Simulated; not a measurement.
# As3Se2: from a guess to a relaxed structure, part 2 of 4

Where does this trial cell of As3Se2 go when cell and atoms are let free?

DFT PBE, scalar-relativistic, plane waves, PAW. The steps go on from the part before.

**3. A loose first relaxation**

input.yaml

```yaml
crystal:
  lattice:
    - [4.4291373, 0.0, 0.0]
    - [-2.21456865, 3.83574542, 0.0]
    - [0.0, 0.0, 6.90008642]
  atoms:
    - { symbol: As, position: [0.66666667, 0.33333333, 0.35445467] }
    - { symbol: As, position: [0.33333333, 0.66666667, 0.64554533] }
    - { symbol: As, position: [0.0, 0.0, 0.0] }
    - { symbol: Se, position: [0.66666667, 0.33333333, 0.7527613] }
    - { symbol: Se, position: [0.33333333, 0.66666667, 0.2472387] }
basis:
  ecutwfc: 420
kpoints:
  mp_grid: { grid: [6, 6, 4] }
hamiltonian:
  xc: pbe
scf:
  occupations: { method: gaussian, width: 0.1 }
  lower_state_search: "off"
output:
  forces: true
  stress: true
  eigenvalues: true
relax:
  adjacent_minimum: "off"
  f_tol: 0.04
  max_steps: 70
  cell: { stress_tol: 0.4 }
```

The run is started by

```bash
> dft run input.yaml --threads 1 --pin off --max-ram 2560MiB --backend cpu --events-out ev --progress --plain --runs-dir out
```

What it wrote:

```text
Warning: RAYON_NUM_THREADS=1 ignored (pool sized by the plan → 1); use --threads N
Engine: dft, aarch64-unknown-linux-gnu
Pseudopotentials: kind: paw
Pseudopotential: As, paw, valence charge 15, recommended cutoff 420 eV (normal), As.paw
Pseudopotential: Se, paw, valence charge 16, recommended cutoff 420 eV (normal), Se.paw
Functional definition: PBE
  parameter kappa = 0.804
  parameter beta = 0.06672455060314922
  exchange = pbe_x(kappa = kappa, mu = beta*pi^2/3)
  correlation = pbe_c(beta = beta)
Crystal: 5 atoms, lattice volume = 117.226 Å³
Basis set: ecut = 420 eV, 2321 PW (Γ), exchange–correlation on 60×60×96 points (8 copies of the dense FFT grid, shifted against one another)
Bands: 47, of which v1, the nominal top of the filled ones, is band 39 counted from 1 (38 counted from 0)
Symmetry: 12 space group operations
Space group: P-3m1 (ITA 164), of the structure as read, at distance tolerance 4.9e-5 Å
k-points: 24 of 144
Non-local potential: As, projectors of the file, l = 0: 2, l = 1: 2, l = 2: 3, l = 3: 1
Non-local potential: Se, projectors of the file, l = 0: 2, l = 1: 2, l = 2: 3, l = 3: 1
PAW form: soft (Blöchl's): semilocal exchange-correlation on the pseudo side does not see the compensation charge
PAW one-centre angular grid: As, 590 points (default); XC on 64 Gauss nodes
PAW one-centre angular grid: Se, 590 points (default); XC on 64 Gauss nodes
Initial density: superposition of atomic densities (neutral atoms: chi_scale 0, normalization atom), corrected by the library's trained network
Initial wavefunctions: pseudopotential atomic-orbital guess
Functional: x = pbe(κ = 0.804, μ = 0.2195149727645171), c = pbe(β = 0.06672455060314922)
SCF iter   1: F=—  HF=-25503.354795 eV  |F-HF|=—  |Δ(HF+E_count)|=         —  Δρ=5.25e-3  dr2=6.93e-2  ethr=1.77e-3  ⟨swp⟩=6.6  Hψ=4158  notcnv=0
preconditioner: auto → LDOS  [metal: Δε(μ)=0.078 eV  Ē_g=9.255 eV  σ=0.100 eV  W_gap=0.41  n_scr=34 (ndim 8)  ℏωp=17.8 eV  f_vac=0.039  D(μ)=5.71/eV (n_scr^D=42)  β→1.0]
SCF iter   2: F=—  HF=-25503.340697 eV  |F-HF|=—  |Δ(HF+E_count)|=   1.41e-2  Δρ=1.71e-3  dr2=5.76e-3  ethr=9.00e-5  ⟨swp⟩=2.0  Hψ=1516  notcnv=0  defer=47
SCF iter   3: F=—  HF=-25503.340618 eV  |F-HF|=—  |Δ(HF+E_count)|=   7.93e-5  Δρ=1.18e-3  dr2=3.27e-3  ethr=7.48e-6  ⟨swp⟩=2.0  Hψ=1933  notcnv=0  defer=47
SCF iter   4: F=—  HF=-25503.339524 eV  |F-HF|=—  |Δ(HF+E_count)|=   1.09e-3  Δρ=1.94e-4  dr2=6.84e-5  ethr=4.25e-6  ⟨swp⟩=2.0  Hψ=1771  notcnv=0  defer=47
SCF iter   5: F=—  HF=-25503.339526 eV  |F-HF|=—  |Δ(HF+E_count)|=   1.85e-6  Δρ=5.51e-5  dr2=1.20e-5  ethr=8.88e-8  ⟨swp⟩=3.0  Hψ=2064  notcnv=0  defer=47
SCF iter   6: F=—  HF=-25503.339525 eV  |F-HF|=—  |Δ(HF+E_count)|=   1.33e-6  Δρ=1.68e-5  dr2=8.00e-7  ethr=1.56e-8  ⟨swp⟩=2.0  Hψ=1936  notcnv=0  defer=47
SCF iter   7: F=-25503.339525 eV  HF=-25503.339525 eV  |F-HF|=5.91e-8  |Δ(HF+E_count)|=   5.42e-8  Δρ=5.70e-6  dr2=9.11e-8  ethr=1.30e-10  ⟨swp⟩=8.7  Hψ=5064  notcnv=0
SCF 1 converged in 7 iterations: F = -25503.339525 eV  dr2 = 9.11e-8
relax step   1: F+E_penalty+E_count = -25503.33952476 eV  Δ(F+E_penalty+E_count) = +0.000e0 eV  max|allowed force component| = 7.179e-1 eV/Å  Δτ_max = 0.0000 Å  P = +1.503 GPa  Ω = 117.226 Å³  (7 SCF iters, dr2 threshold 1.00e-7 eV, accepted)
Crystal: 5 atoms, lattice volume = 119.007 Å³
Basis set: ecut = 420 eV, 2331 PW (Γ), exchange–correlation on 60×60×96 points (8 copies of the dense FFT grid, shifted against one another)
Initial density: handed on by an earlier stage of this run
Initial wavefunctions: those handed on with the density
iter 1 solved again at ethr=2.19e-4 eV; its pass at ethr=3.10e-3 eV (dr2=1.69e-1 eV) is discarded
SCF iter   1: F=—  HF=-25503.716115 eV  |F-HF|=—  |Δ(HF+E_count)|=         —  Δρ=9.47e-3  dr2=1.70e-1  ethr=2.19e-4  ⟨swp⟩=1.6  Hψ=6381  notcnv=0
preconditioner: auto → LDOS  [metal: Δε(μ)=0.012 eV  Ē_g=9.110 eV  σ=0.100 eV  W_gap=0.07  n_scr=34 (ndim 8)  ℏωp=17.7 eV  f_vac=0.060  D(μ)=5.38/eV (n_scr^D=40)  β→1.0]
SCF iter   2: F=—  HF=-25503.690300 eV  |F-HF|=—  |Δ(HF+E_count)|=   2.58e-2  Δρ=4.47e-3  dr2=3.10e-2  ethr=2.19e-4  ⟨swp⟩=3.0  Hψ=2197  notcnv=0
SCF iter   3: F=—  HF=-25503.682140 eV  |F-HF|=—  |Δ(HF+E_count)|=   8.16e-3  Δρ=1.37e-3  dr2=5.36e-3  ethr=4.02e-5  ⟨swp⟩=2.0  Hψ=2133  notcnv=0
SCF iter   4: F=—  HF=-25503.681246 eV  |F-HF|=—  |Δ(HF+E_count)|=   8.94e-4  Δρ=5.75e-4  dr2=8.12e-4  ethr=6.97e-6  ⟨swp⟩=2.0  Hψ=2037  notcnv=0
SCF iter   5: F=—  HF=-25503.681055 eV  |F-HF|=—  |Δ(HF+E_count)|=   1.91e-4  Δρ=9.44e-5  dr2=2.15e-5  ethr=1.05e-6  ⟨swp⟩=2.0  Hψ=2059  notcnv=0
SCF iter   6: F=—  HF=-25503.681050 eV  |F-HF|=—  |Δ(HF+E_count)|=   4.50e-6  Δρ=3.25e-5  dr2=1.54e-6  ethr=2.79e-8  ⟨swp⟩=2.0  Hψ=2058  notcnv=0
SCF iter   7: F=-25503.681051 eV  HF=-25503.681051 eV  |F-HF|=3.77e-9  |Δ(HF+E_count)|=   8.56e-7  Δρ=5.83e-6  dr2=4.69e-8  ethr=6.49e-10  ⟨swp⟩=7.4  Hψ=5321  notcnv=0
SCF 2 converged in 7 iterations: F = -25503.681051 eV  dr2 = 4.69e-8
relax step   2: F+E_penalty+E_count = -25503.68105099 eV  Δ(F+E_penalty+E_count) = -3.415e-1 eV  max|allowed force component| = 3.311e-1 eV/Å  Δτ_max = 0.1907 Å  P = -1.496 GPa  Ω = 119.007 Å³  energy of the carried Pulay correction = -1.838e-4 eV  (7 SCF iters, dr2 threshold 5.00e-7 eV, accepted)
Crystal: 5 atoms, lattice volume = 114.925 Å³
Basis set: ecut = 420 eV, 2223 PW (Γ), exchange–correlation on 60×60×96 points (8 copies of the dense FFT grid, shifted against one another)
iter 1 solved again at ethr=4.40e-5 eV; its pass at ethr=3.10e-3 eV (dr2=3.39e-2 eV) is discarded
SCF iter   1: F=—  HF=-25503.890252 eV  |F-HF|=—  |Δ(HF+E_count)|=         —  Δρ=5.26e-3  dr2=3.39e-2  ethr=4.40e-5  ⟨swp⟩=1.1  Hψ=7041  notcnv=0
preconditioner: auto → LDOS  [metal: Δε(μ)=0.015 eV  Ē_g=9.241 eV  σ=0.100 eV  W_gap=0.09  n_scr=22 (ndim 8)  ℏωp=18.0 eV  f_vac=0.065  D(μ)=3.98/eV (n_scr^D=22)  β→1.0]
SCF iter   2: F=—  HF=-25503.883368 eV  |F-HF|=—  |Δ(HF+E_count)|=   6.88e-3  Δρ=2.65e-3  dr2=1.02e-2  ethr=4.40e-5  ⟨swp⟩=2.3  Hψ=2026  notcnv=0
SCF iter   3: F=—  HF=-25503.881002 eV  |F-HF|=—  |Δ(HF+E_count)|=   2.37e-3  Δρ=4.55e-4  dr2=4.92e-4  ethr=1.32e-5  ⟨swp⟩=2.0  Hψ=1844  notcnv=0
SCF iter   4: F=—  HF=-25503.880979 eV  |F-HF|=—  |Δ(HF+E_count)|=   2.29e-5  Δρ=1.66e-4  dr2=4.14e-5  ethr=6.38e-7  ⟨swp⟩=2.0  Hψ=1968  notcnv=0
SCF iter   5: F=—  HF=-25503.880980 eV  |F-HF|=—  |Δ(HF+E_count)|=   6.91e-7  Δρ=3.95e-5  dr2=3.56e-6  ethr=5.38e-8  ⟨swp⟩=2.0  Hψ=2047  notcnv=0
SCF iter   6: F=-25503.880980 eV  HF=-25503.880980 eV  |F-HF|=2.21e-8  |Δ(HF+E_count)|=   3.38e-7  Δρ=1.12e-5  dr2=2.54e-7  ethr=6.49e-10  ⟨swp⟩=7.5  Hψ=5943  notcnv=0
SCF 3 converged in 6 iterations: F = -25503.880980 eV  dr2 = 2.54e-7
relax step   3: F+E_penalty+E_count = -25503.88097991 eV  Δ(F+E_penalty+E_count) = -1.999e-1 eV  max|allowed force component| = 4.801e-1 eV/Å  Δτ_max = 0.1578 Å  P = +0.072 GPa  Ω = 114.925 Å³  energy of the carried Pulay correction = +2.417e-4 eV  (6 SCF iters, dr2 threshold 5.00e-7 eV, accepted)
[... 11 lines left out ...]
relax step   4: F+E_penalty+E_count = -25504.16013833 eV  Δ(F+E_penalty+E_count) = -2.792e-1 eV  max|allowed force component| = 3.651e-1 eV/Å  Δτ_max = 0.1937 Å  P = +1.052 GPa  Ω = 113.917 Å³  energy of the carried Pulay correction = +3.491e-4 eV  (6 SCF iters, dr2 threshold 5.00e-7 eV, accepted)
[... 11 lines left out ...]
relax step   5: F+E_penalty+E_count = -25504.56409277 eV  Δ(F+E_penalty+E_count) = -4.040e-1 eV  max|allowed force component| = 5.319e-1 eV/Å  Δτ_max = 0.1642 Å  P = +1.911 GPa  Ω = 112.354 Å³  energy of the carried Pulay correction = +5.175e-4 eV  (6 SCF iters, dr2 threshold 5.00e-7 eV, accepted)
[... 11 lines left out ...]
relax step   6: F+E_penalty+E_count = -25504.45261537 eV  Δ(F+E_penalty+E_count) = +1.115e-1 eV  max|allowed force component| = 1.164e0 eV/Å  Δτ_max = 0.1593 Å  P = +5.406 GPa  Ω = 110.842 Å³  energy of the carried Pulay correction = +6.826e-4 eV  (6 SCF iters, dr2 threshold 5.00e-7 eV, rejected (line search))
[... 14 lines left out ...]
relax step   7: F+E_penalty+E_count = -25504.70348325 eV  Δ(F+E_penalty+E_count) = -1.394e-1 eV  max|allowed force component| = 3.509e-1 eV/Å  Δτ_max = 0.0956 Å  P = +0.094 GPa  Ω = 115.759 Å³  energy of the carried Pulay correction = +1.535e-4 eV  (9 SCF iters, accepted)
[... 11 lines left out ...]
relax step   8: F+E_penalty+E_count = -25504.73627145 eV  Δ(F+E_penalty+E_count) = -3.279e-2 eV  max|allowed force component| = 8.188e-2 eV/Å  Δτ_max = 0.0975 Å  P = +0.304 GPa  Ω = 117.297 Å³  energy of the carried Pulay correction = -7.353e-6 eV  (6 SCF iters, dr2 threshold 5.00e-7 eV, accepted)
[... 10 lines left out ...]
relax step   9: F+E_penalty+E_count = -25504.73880211 eV  Δ(F+E_penalty+E_count) = -2.531e-3 eV  max|allowed force component| = 1.148e-2 eV/Å  Δτ_max = 0.0157 Å  P = -0.006 GPa  Ω = 117.986 Å³  energy of the carried Pulay correction = -7.883e-5 eV  (5 SCF iters, dr2 threshold 5.00e-7 eV, accepted)
Basis set: ecut = 420 eV, 2317 PW (Γ), exchange–correlation on 72×72×80 points (8 copies of the dense FFT grid, shifted against one another)
Initial wavefunctions: pseudopotential atomic-orbital guess (no wavefunctions were taken with the density)
iter 1 solved again at ethr=6.02e-8 eV; its pass at ethr=3.10e-3 eV (dr2=4.64e-5 eV) is discarded
SCF iter   1: F=—  HF=-25504.735484 eV  |F-HF|=—  |Δ(HF+E_count)|=         —  Δρ=9.15e-4  dr2=2.78e-5  ethr=6.02e-8  ⟨swp⟩=3.1  Hψ=7203  notcnv=0
preconditioner: auto → LDOS  [metal: Δε(μ)=0.094 eV  Ē_g=9.353 eV  σ=0.100 eV  W_gap=0.49  n_scr=22 (ndim 8)  ℏωp=17.8 eV  f_vac=0.094  D(μ)=1.33/eV (n_scr^D=2)  β→1.0]
SCF iter   2: F=—  HF=-25504.743799 eV  |F-HF|=—  |Δ(HF+E_count)|=   8.31e-3  Δρ=4.52e-5  dr2=7.28e-6  ethr=3.61e-8  ⟨swp⟩=2.7  Hψ=2092  notcnv=0
SCF iter   3: F=—  HF=-25504.743779 eV  |F-HF|=—  |Δ(HF+E_count)|=   2.04e-5  Δρ=4.35e-5  dr2=1.27e-6  ethr=9.45e-9  ⟨swp⟩=2.0  Hψ=2061  notcnv=0
SCF iter   4: F=—  HF=-25504.743792 eV  |F-HF|=—  |Δ(HF+E_count)|=   1.33e-5  Δρ=9.54e-6  dr2=8.88e-8  ethr=1.65e-9  ⟨swp⟩=2.0  Hψ=1819  notcnv=0
SCF iter   5: F=—  HF=-25504.743793 eV  |F-HF|=—  |Δ(HF+E_count)|=   6.07e-7  Δρ=2.37e-6  dr2=1.34e-8  ethr=1.15e-10  ⟨swp⟩=2.0  Hψ=2059  notcnv=0
SCF iter   6: F=-25504.743793 eV  HF=-25504.743793 eV  |F-HF|=2.55e-10  |Δ(HF+E_count)|=   8.24e-9  Δρ=8.58e-7  dr2=1.85e-9  ethr=4.16e-12  ⟨swp⟩=5.3  Hψ=4143  notcnv=0
SCF 10 converged in 6 iterations: F = -25504.743793 eV  dr2 = 1.85e-9
relax step  10: F+E_penalty+E_count = -25504.74379270 eV  Δ(F+E_penalty+E_count) = -4.991e-3 eV  max|allowed force component| = 1.165e-2 eV/Å  Δτ_max = 0.0000 Å  P = +0.087 GPa  Ω = 117.986 Å³  stress off target by 1.41e-1 GPa  SCF on the basis re-selected at this cell (its energy is not comparable with the rows above)  (6 SCF iters)
basis re-selected at this cell: Δ(F+E_penalty+E_count) = -4.991e-3 eV, ΔP = +0.093 GPa vs the last step (what re-selecting the basis moved, of the pressure what is left beyond the Pulay correction that the steps carried, after the strain that the cell walked since its last selection, with what the two solves' SCF thresholds leave and, on support functions, any second-order correction that the steps lacked; it is no measure of the basis error at this ecutwfc). The dense FFT grid was sized anew with the basis: this SCF ran on 36×36×40 points, the steps before it on 30×30×48, so part of this shift can come from that change (see relax.cell in the input reference). This SCF's stress stands 1.41e-1 GPa from its target on what of the cell is left free (relax.cell.stress_tol is 4.00e-1 GPa) and its largest allowed force component is 1.17e-2 eV/Å (relax.f_tol is 4.00e-2 eV/Å): within both
SCF converged after 6 iterations
Free energy (F): -25504.743793 eV
Harris-Foulkes:  -25504.743793 eV  (|F-HF|=2.55e-10)
Internal energy: -25504.737163 eV  (E = F + TS)
E sigma→0 (E₀):  -25504.740478 eV
Entropy (-TS):   -0.006629 eV (-1.326 meV/atom)
Fermi energy:    9.436536 eV
--- Per-component energies (eV) ---
  E_band       = -1516.358447
  E_kinetic    = 537.870486
  E_local      = -10453.704340  (includes V_loc(G=0)·N_el)
  E_nonlocal   = -3202.169232
  E_hartree    = 5447.590892
  E_xc         = -443.881173
  E_vxc        = -430.845314  (∫ρ·V_xc dr)
  E_paw        = -9325.522133  (= ΣΔE_a)
  E_vpaw       = 1137.308005  (= ΣTr[D̂ρ^β])
  E_aug_tail   = -0.001091  (compensation charges beyond the density's cutoff)
  E_ewald      = -8064.920573
  E_smearing   = -0.006629  (= −TS)
  E_closure    = 0.000000  (closes the sum)
  Σ components = -25504.743793   (vs F -25504.743793, Δ=0.00e0)
--- Forces (eV/Å), atoms counted from 1 ---
  atom   1  As     0.00000000     0.00000000    -0.00206290
  atom   2  As    -0.00000000    -0.00000000     0.00206290
  atom   3  As    -0.00000000     0.00000000     0.00000000
  atom   4  Se     0.00000000     0.00000000     0.01165333
  atom   5  Se    -0.00000000    -0.00000000    -0.01165333
  max |Σ_I F_I| component: 3.47e-18 eV/Å
--- Stress (GPa, compression-positive) ---
        0.141430       0.000000       0.000000
        0.000000       0.141430      -0.000000
        0.000000      -0.000000      -0.022190
  P = ⅓ Tr σ = 0.0869 GPa (0.869 kbar)
--- Band table (eV; the first three rows and the last of 24) ---
  k-point 0: bands = ["-39.2872", "-39.2871", "-39.2811", "-39.2811", "-39.2807", "-39.2807", "-39.2644", "-39.2644", "-39.2643", "-39.2643", "-27.0144", "-27.0130", "-27.0127", "-27.0127", "-27.0111", "-27.0111", "-27.0107", "-27.0107", "-27.0103", "-27.0103", "-26.9271", "-26.9271", "-26.8461", "-26.8461", "-26.8212", "-6.2874", "-3.9577", "-1.2098", "-0.6242", "1.1766", "3.2966", "4.2246", "4.2246", "5.4869", "5.4869", "5.8924", "6.7598", "6.7598", "8.8697", "10.1463", "10.1463", "12.4936", "12.4936", "12.5461", "14.2343", "14.2343", "14.5763"]
  k-point 1: bands = ["-39.2872", "-39.2871", "-39.2811", "-39.2811", "-39.2808", "-39.2808", "-39.2644", "-39.2644", "-39.2644", "-39.2644", "-27.0143", "-27.0131", "-27.0126", "-27.0126", "-27.0111", "-27.0111", "-27.0107", "-27.0107", "-27.0104", "-27.0104", "-26.9271", "-26.9271", "-26.8461", "-26.8461", "-26.8212", "-6.1567", "-4.1840", "-1.3596", "-0.5525", "0.8370", "4.2066", "4.3814", "4.3814", "5.5062", "5.5062", "6.4628", "6.4628", "6.8647", "8.6627", "9.7176", "9.7176", "10.4590", "12.9354", "12.9354", "13.0195", "15.1801", "15.1801"]
  k-point 2: bands = ["-39.2872", "-39.2871", "-39.2811", "-39.2811", "-39.2808", "-39.2808", "-39.2644", "-39.2644", "-39.2644", "-39.2644", "-27.0142", "-27.0132", "-27.0126", "-27.0126", "-27.0109", "-27.0109", "-27.0109", "-27.0109", "-27.0104", "-27.0104", "-26.9271", "-26.9271", "-26.8461", "-26.8461", "-26.8212", "-5.9892", "-4.4585", "-1.2878", "-0.7304", "0.6125", "4.6030", "4.6030", "5.4555", "5.4555", "5.8723", "6.1950", "6.1950", "7.2039", "8.7413", "9.0376", "9.3745", "9.3745", "11.0636", "13.2825", "13.2825", "16.9999", "16.9999"]
  k-point 23: bands = ["-39.2871", "-39.2871", "-39.2811", "-39.2809", "-39.2809", "-39.2808", "-39.2644", "-39.2644", "-39.2644", "-39.2643", "-27.0138", "-27.0138", "-27.0122", "-27.0113", "-27.0113", "-27.0112", "-27.0112", "-27.0105", "-27.0105", "-27.0103", "-26.9273", "-26.9273", "-26.8463", "-26.8463", "-26.8209", "-4.6355", "-4.6355", "-1.8799", "-1.8799", "-1.7345", "4.0531", "5.3066", "6.0699", "6.0699", "6.6211", "6.6211", "8.5761", "8.5761", "9.2145", "9.2145", "9.5463", "11.6567", "11.8250", "11.8250", "12.7217", "15.0547", "15.1741"]
--- Relaxed structure (9 steps of the walk, 8 accepted, 1 SCFs on fresh bases) ---
  F+E_penalty+E_count = -25504.74379270 eV   max|allowed force component| = 1.165e-2 eV/Å   (the final SCF, on the basis selected at the relaxed cell)
  cell:  # Å, volume = 117.9862 Å³
    - [4.918878594474488, 1.6725066083783836e-32, -4.1667114076734006e-17]
    - [-2.459439297237244, 4.2598738209464, 2.0833557038367e-17]
    - [-6.491257066039462e-17, -2.1397263366625842e-32, 5.630777690785905]
  atoms:
    - { symbol: As, position: [0.6666666666666666, 0.3333333333333334, 0.2254399129472372] }
    - { symbol: As, position: [0.3333333333333334, 0.6666666666666669, 0.7745600870527629] }
    - { symbol: As, position: [-7.447393686471212e-35, 1.3389348414934506e-35, 1.0056242025889334e-18] }
    - { symbol: Se, position: [0.6666666666666666, 0.3333333333333334, 0.774002452070933] }
    - { symbol: Se, position: [0.3333333333333334, 0.6666666666666669, 0.2259975479290671] }
```

It took 1.7 min on 1 thread of Arm Neoverse V2, shared host; peak memory 0.43 GiB.

Relaxation path:

| step | E - E(step 1) (eV/cell) | largest force component (eV/Å) | pressure (GPa) | volume (Å³) |
| --- | --- | --- | --- | --- |
| 1 | 0.0000 | 0.7179 | 1.50 | 117.23 |
| 2 | -0.3415 | 0.3311 | -1.50 | 119.01 |
| 3 | -0.5415 | 0.4801 | 0.07 | 114.92 |
| 4 | -0.8206 | 0.3651 | 1.05 | 113.92 |
| 5 | -1.2246 | 0.5319 | 1.91 | 112.35 |
| 6 | -1.1131 | 1.1644 | 5.41 | 110.84 |
| 7 | -1.3640 | 0.3509 | 0.09 | 115.76 |
| 8 | -1.3967 | 0.0819 | 0.30 | 117.30 |
| 9 | -1.3993 | 0.0115 | -0.01 | 117.99 |
| 10 | -1.4043 | 0.0117 | 0.09 | 117.99 |

Step 1 is the start. Step 10 repeats the geometry before it on a plane-wave basis chosen anew for that cell, so its energy need not be comparable with the rows above. Step 6 was tried and not accepted.

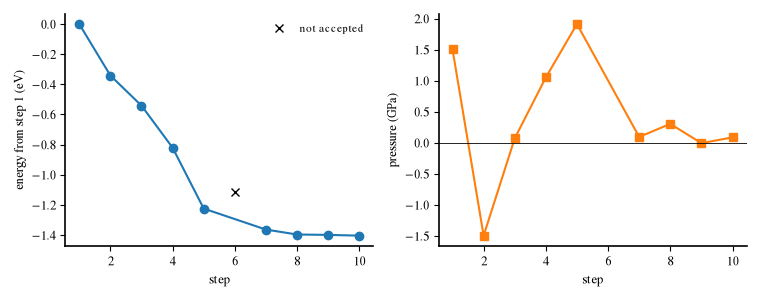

Energy and pressure along the relaxation.

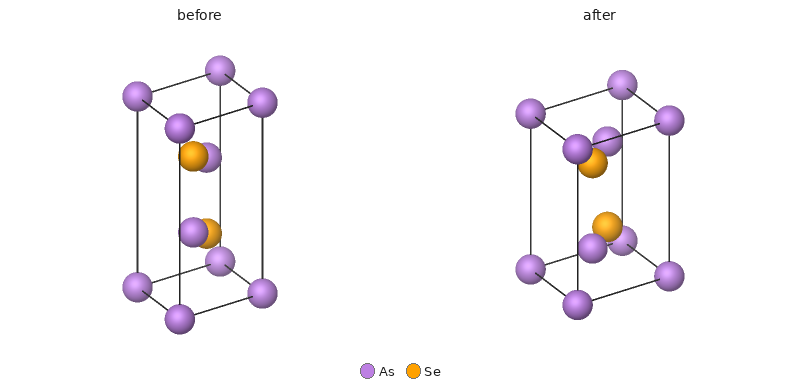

Before and after, at one scale.

|  | before | after | change |
| --- | --- | --- | --- |
| a (Å) | 4.429 | 4.919 | +11.1 % |
| b (Å) | 4.429 | 4.919 | +11.1 % |
| c (Å) | 6.900 | 5.631 | -18.4 % |
| volume (Å³/atom) | 23.45 | 23.60 | +0.6 % |
| shortest distance (Å) | 2.662 | 2.542 | -4.5 % |
| space group (0.01 Å) | P-3m1 | P-3m1 | same |

The run keeps the 12 symmetry operations of the start, so it could not have lowered the symmetry.

[end of part 2 of 4]
